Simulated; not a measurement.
**N2H3 (quartet): inputs that go wrong at distance N1–H4 along a hydrogen transfer = 0.942 Å**

2 inputs are run for N2H3 (quartet) as typed; the log has to tell whether the result can be used and what must change.

Method: the settings change from run to run; program: unnamed code, Gaussian basis.

## 1. What is computed

The geometry derives from fragments relaxed apart (PBE0/def2-TZVP) and kept rigid, so it is no stationary point. A hydrogen atom is moved between rigid fragments.

5 atoms, charge 0, spin multiplicity 4.

Atoms are counted from 1 here; the program's logs count them from 0.

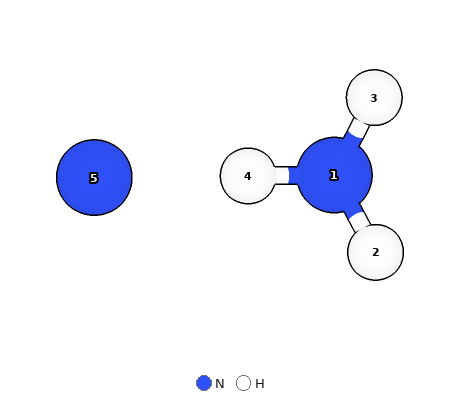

The geometry (nitrogen blue, hydrogen white); atoms are numbered from 1 in the order of the file.

## 2. Try 1

File in.yaml:

```yaml
crystal:
  periodic: [false, false, false]
  atoms:
    - {symbol: N, position_ang: [-1.195010, -0.018366, -0.028586]}
    - {symbol: H, position_ang: [-1.492289, 0.949467, -0.028586]}
    - {symbol: H, position_ang: [-1.492289, -0.420665, 0.851673]}
    - {symbol: H, position_ang: [-0.253010, -0.018366, -0.028587]}
    - {symbol: N, position_ang: [1.427990, -0.018365, -0.028587]}
basis:
  gaussian: {orbitals: "6-31G*"}
magnetization: {spin_polarized: true, initial_magnetization: 4}
correlation: {method: bccd_t, electrons: valence}
scf: {lower_state_search: off}
```

Launch:

```sh
> dft run in.yaml --threads 1 --pin off --events-out ev --progress --plain --max-ram 2393MiB
```

Standard output:

```text
Error: a molecule whose nuclei and cores have a total charge of 17 cannot have a net charge of 0 together with 4 unpaired electrons
```

Run time: 0.03 s. Hardware: 1 thread of Intel Xeon Platinum 8259CL at 2.50GHz, shared host.

**Diagnosis.** The run was refused. The number of unpaired electrons doesn't fit the electron count. Fix: make charge and initial_magnetization agree.

## 3. Try 2

File in.yaml:

```yaml
crystal:
  periodic: [false, false, false]
  atoms:
    - {symbol: N, position_ang: [-1.195010, -0.018366, -0.028586]}
    - {symbol: H, position_ang: [-1.492289, 0.949467, -0.028586]}
    - {symbol: H, position_ang: [-1.492289, -0.420665, 0.851673]}
    - {symbol: H, position_ang: [-0.253010, -0.018366, -0.028587]}
    - {symbol: N, position_ang: [1.427990, -0.018365, -0.028587]}
basis:
  gaussian: {orbitals: 6-31G}
magnetization: {spin_polarized: false, initial_magnetization: 7}
hamiltonian: {xc: {name: PBE}}
correlation: {method: ccsdt_q, electrons: outside_noble_gas, diis_vectors: 2}
accuracy: high
scf: {lower_state_search: off}
```

Same command.

Standard output, shortened:

```text
Functional definition: PBE
  name "PBE"
  cite "Perdew, Burke & Ernzerhof, Phys. Rev. Lett. 77, 3865 (1996) doi:10.1103/PhysRevLett.77.3865"
  parent pbe
[...]
588 factors; integrals over basis functions are off by at most 2.8e-9 eV
[...]
mean field -2997.35058566 eV, -110.1506023458 hartree, gradient 1.3e-8 eV, S^2 15.750000; 0 other end points of the search recorded, 0 dependent functions left out
2 core orbitals not correlated: weight in the atoms' cores, before any rotation towards them, 1.000 or more for the frozen orbitals, at most 0.000 for the correlated occupied ones
reference -2987.11329398 eV, -109.7743888157 hartree; 10, 3 occupied and 12, 19 virtual orbitals, 588 factors
second order -2.58927861 eV of doubles, -0.29666892 eV of singles
cycle   1  -3.29940419 eV  change   -4.1e-1 eV  update   4.5e-2
[...]
cycle  46  -3.52841834 eV  change  -3.5e-10 eV  update   1.1e-9
perturbative correction -0.00214217 eV, -0.0000787233 hartree
Total energy: -2990.64385449 eV, -109.9041345214 hartree
Checks for a lower state left out: stability, starts, cluster_reference, orbital_swaps, neighbouring_geometries, increment
```

It took 12 s on 1 thread of Intel Xeon Platinum 8259CL at 2.50GHz, shared host.

What is wrong: The run converged, which proves nothing about the input. Far too many unpaired electrons are asked for. Its energy belongs to the state of multiplicity 8, not to the quartet that was meant. Cure: set initial_magnetization to that of the wanted state.

## 4. How the runs ended

```csv
try,level,ended,cause,time
1,BCCD(T) on UHF/6-31G*,refused,the number of unpaired electrons doesn't fit the electron count,0.03 s
2,CCSDT(Q)/6-31G,converged,far too many unpaired electrons are asked for,12 s
```

1 refused, 1 converged. The input that converges on a wrong geometry or spin is the dangerous one: no error points at it, so geometry and ⟨S²⟩ have to be checked.
